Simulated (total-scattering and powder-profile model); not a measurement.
# Thermal motion in the pair distribution function of Al₅Co₂

Al₅Co₂ (space group P6₃/mmc, No. 194); a = 7.656 Å and c = 7.539 Å. G(r) was computed for X-rays from the same positions with three strengths of thermal motion, and cut at Q = 25 Å⁻¹.

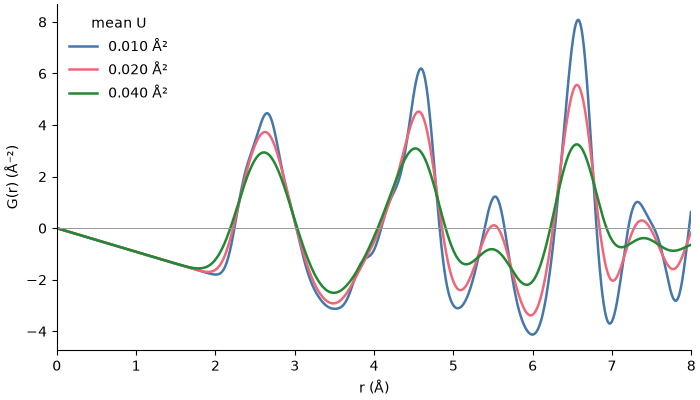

The highest peak shown, at 6.57 Å, sinks from 8.1 to 3.3 Å⁻² as the mean square displacement of the atoms (along one direction) goes from 0.010 to 0.040 Å². A pair's distance spreads by the displacements of both atoms, so its peak has the variance Uᵢ + Uⱼ; the number of pairs, and with it the area, stays. The model lets near neighbours move partly together, which keeps the first peaks sharper than the far ones.
